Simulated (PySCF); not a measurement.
**GeH₄O₃: single-point calculation**

GeH₄O₃, computed with wB97X-V/3-21G, RKS (PySCF 2.14.0).

The geometry comes from this level: PBE0-D4/def2-TZVP.

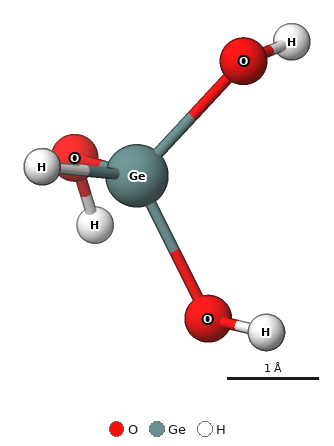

*The input geometry (ball-and-stick view, seen at a tilt). Sticks mark near contacts.*

The input (input.py)
```python
# [OH][GeH]([OH])[OH]
from pyscf import gto, dft

mol = gto.M(
    atom='''
O     -0.963571     2.611413    -1.620062
Ge    -0.154580     0.415173     0.755135
O      2.748985    -1.091695     0.042897
O     -2.313781    -2.116682     0.790472
H     -1.555056     1.808279    -3.137134
H     -0.135682     1.891427     3.232943
H      4.033431     0.051023    -0.535548
H     -1.485325    -3.676651     0.366040
''',
    spin=0,
    charge=0,
    basis='3-21g',
    max_memory=1860,
    unit='bohr',
    verbose=4,
)

calc0 = dft.RKS(mol, xc='wb97x-v')
calc0.nlcgrids.level = 1
calc0.grids.level = 4
calc0.conv_tol = 1e-10
calc0.kernel()
if not calc0.converged:
    calc0 = calc0.newton().run(calc0.mo_coeff, calc0.mo_occ)

etot = calc0.e_tot
print(f'total energy: {etot:.8f} hartree')
```

Command:
```bash
OMP_NUM_THREADS=1 python input.py
```

The program's output
```
PySCF version 2.14.0

[INPUT] num. atoms = 8
[INPUT] num. electrons = 60
[INPUT] charge = 0
[INPUT] spin (= nelec alpha-beta = 2S) = 0
[INPUT] symmetry False subgroup None
[INPUT] Mole.unit = bohr
[INPUT] Symbol           X                Y                Z      unit          X                Y                Z       unit  Magmom
[INPUT]  1 O     -0.509899814303   1.381900247900  -0.857299890677 AA   -0.963571000000   2.611413000000  -1.620062000000 Bohr   0.0
[INPUT]  2 Ge    -0.081800213264   0.219700090189   0.399600233168 AA   -0.154580000000   0.415173000000   0.755135000000 Bohr   0.0
[INPUT]  3 O      1.454700215161  -0.577700115275   0.022700114817 AA    2.748985000000  -1.091695000000   0.042897000000 Bohr   0.0
[INPUT]  4 O     -1.224400176260  -1.120099877165   0.418299768270 AA   -2.313781000000  -2.116682000000   0.790472000000 Bohr   0.0
[INPUT]  5 H     -0.822900196904   0.956900037785  -1.660099820402 AA   -1.555056000000   1.808279000000  -3.137134000000 Bohr   0.0
[INPUT]  6 H     -0.071799822332   1.000900064519   1.710799759803 AA   -0.135682000000   1.891427000000   3.232943000000 Bohr   0.0
[INPUT]  7 H      2.134399767018   0.027000208833  -0.283399796954 AA    4.033431000000   0.051023000000  -0.535548000000 Bohr   0.0
[INPUT]  8 H     -0.786000140810  -1.945599921706   0.193700026285 AA   -1.485325000000  -3.676651000000   0.366040000000 Bohr   0.0

nuclear repulsion = 325.827986962474
number of shells = 33
number of NR pGTOs = 111
number of NR cGTOs = 57
basis = 3-21g
ecp = {}

******** <class 'pyscf.dft.rks.RKS'> ********
method = RKS
initial guess = minao
damping factor = 0
level_shift factor = 0
DIIS = <class 'pyscf.scf.diis.CDIIS'>
diis_start_cycle = 1
diis_space = 8
diis_damp = 0
SCF conv_tol = 1e-10
SCF conv_tol_grad = None
SCF max_cycles = 50
direct_scf = True
direct_scf_tol = 1e-13
XC library pyscf.dft.libxc version 7.0.0
    S. Lehtola, C. Steigemann, M. J.T. Oliveira, and M. A.L. Marques.,  SoftwareX 7, 1–5 (2018)
XC functionals = wb97x-v
    N. Mardirossian and M. Head-Gordon.,  Phys. Chem. Chem. Phys. 16, 9904-9924 (2014)
radial grids:
    Treutler-Ahlrichs [JCP 102, 346 (1995); DOI:10.1063/1.469408] (M4) radial grids

becke partition: Becke, JCP 88, 2547 (1988); DOI:10.1063/1.454033
pruning grids: <function nwchem_prune>
grids dens level: 4
symmetrized grids: False
atomic radii adjust function: <function treutler_atomic_radii_adjust>
** Following is NLC and NLC Grids **
NLC functional = wb97x-v
radial grids:
    Treutler-Ahlrichs [JCP 102, 346 (1995); DOI:10.1063/1.469408] (M4) radial grids

becke partition: Becke, JCP 88, 2547 (1988); DOI:10.1063/1.454033
pruning grids: <function nwchem_prune>
grids dens level: 1
symmetrized grids: False
atomic radii adjust function: <function treutler_atomic_radii_adjust>
small_rho_cutoff = 0
Set gradient conv threshold to 1e-05
Initial guess from minao.
tot grids = 177800
tot grids = 32848
init E= -2291.85109493391
  HOMO = -0.432900631120606  LUMO = -0.030903596727005  gap/eV = 10.93890
cycle= 1 E= -2293.39249628018  delta_E= -1.54  |g|= 0.986  |ddm|=  2.4
  HOMO = -0.264130097696024  LUMO = 0.153334622177415  gap/eV = 11.35979
cycle= 2 E= -2293.43566442615  delta_E= -0.0432  |g|= 0.92  |ddm|= 1.31
  HOMO = -0.391065533964772  LUMO = 0.117901681205575  gap/eV = 13.84970
cycle= 3 E= -2293.57152200442  delta_E= -0.136  |g|= 0.0228  |ddm|= 0.58
  HOMO = -0.389126687439262  LUMO = 0.123212788846809  gap/eV = 13.94147
cycle= 4 E= -2293.57179775979  delta_E= -0.000276  |g|= 0.00641  |ddm|= 0.0482
  HOMO = -0.389549982249531  LUMO = 0.123679984801005  gap/eV = 13.96570
cycle= 5 E= -2293.57180801227  delta_E= -1.03e-05  |g|= 0.0048  |ddm|= 0.0101
  HOMO = -0.389334515741107  LUMO = 0.123623737504305  gap/eV = 13.95831
cycle= 6 E= -2293.57181229946  delta_E= -4.29e-06  |g|= 0.000532  |ddm|= 0.00374
  HOMO = -0.389415615324296  LUMO = 0.123557893772559  gap/eV = 13.95872
cycle= 7 E= -2293.57181244717  delta_E= -1.48e-07  |g|= 0.000105  |ddm|= 0.00112
  HOMO = -0.389411835543906  LUMO = 0.123579118214148  gap/eV = 13.95919
cycle= 8 E= -2293.57181245626  delta_E= -9.09e-09  |g|= 5.34e-05  |ddm|= 0.000317
  HOMO = -0.389407174995232  LUMO = 0.123580402772931  gap/eV = 13.95910
cycle= 9 E= -2293.57181245707  delta_E= -8.06e-10  |g|= 1.98e-05  |ddm|= 6.81e-05
  HOMO = -0.389408564755879  LUMO = 0.123581160410196  gap/eV = 13.95916
cycle= 10 E= -2293.57181245726  delta_E= -1.96e-10  |g|= 2.3e-06  |ddm|= 4.54e-05
  HOMO = -0.389408365370599  LUMO = 0.12358119770889  gap/eV = 13.95916
cycle= 11 E= -2293.57181245728  delta_E= -2e-11  |g|= 6.25e-07  |ddm|= 9.58e-06
  HOMO = -0.389408534576267  LUMO = 0.123581096330694  gap/eV = 13.95916
```

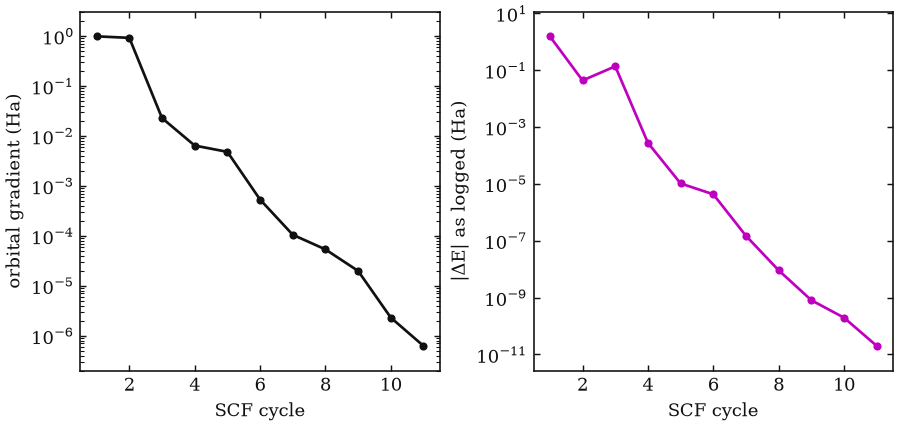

*Convergence of the self-consistent field: orbital gradient and size of the energy change against the SCF cycle.*

The residual falls at every step.

```
Extra cycle  E= -2293.57181245728  delta_E=    0  |g|= 4.14e-07  |ddm|= 1.14e-06
converged SCF energy = -2293.57181245728
total energy: -2293.57181246 hartree
```

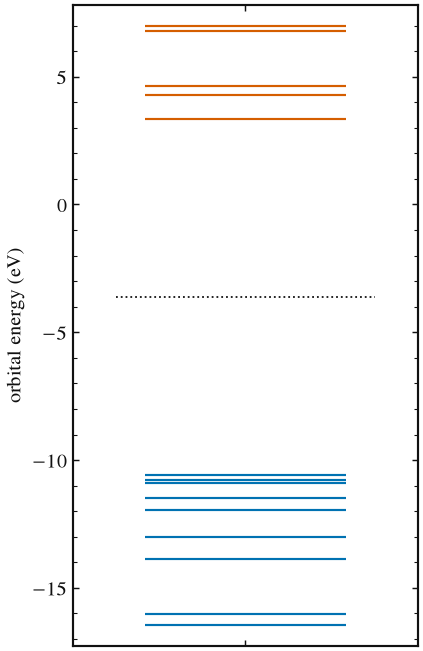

*Orbital energies near the frontier; the dotted line parts filled from empty levels, and levels within 0.02 eV of each other stand side by side.*

Highest filled −10.60 eV, lowest empty 3.36 eV, 13.96 eV apart.

Summary

```csv
quantity,value
outcome,converged
total energy,−2293.571812 hartree
basis functions,57
HOMO,−10.60 eV
LUMO,3.36 eV
dipole moment,2.02 D
hardware,"1 thread of Arm Neoverse V1, 24 GiB of memory available, shared host"
wall time,69 s
peak memory,0.32 GiB
```
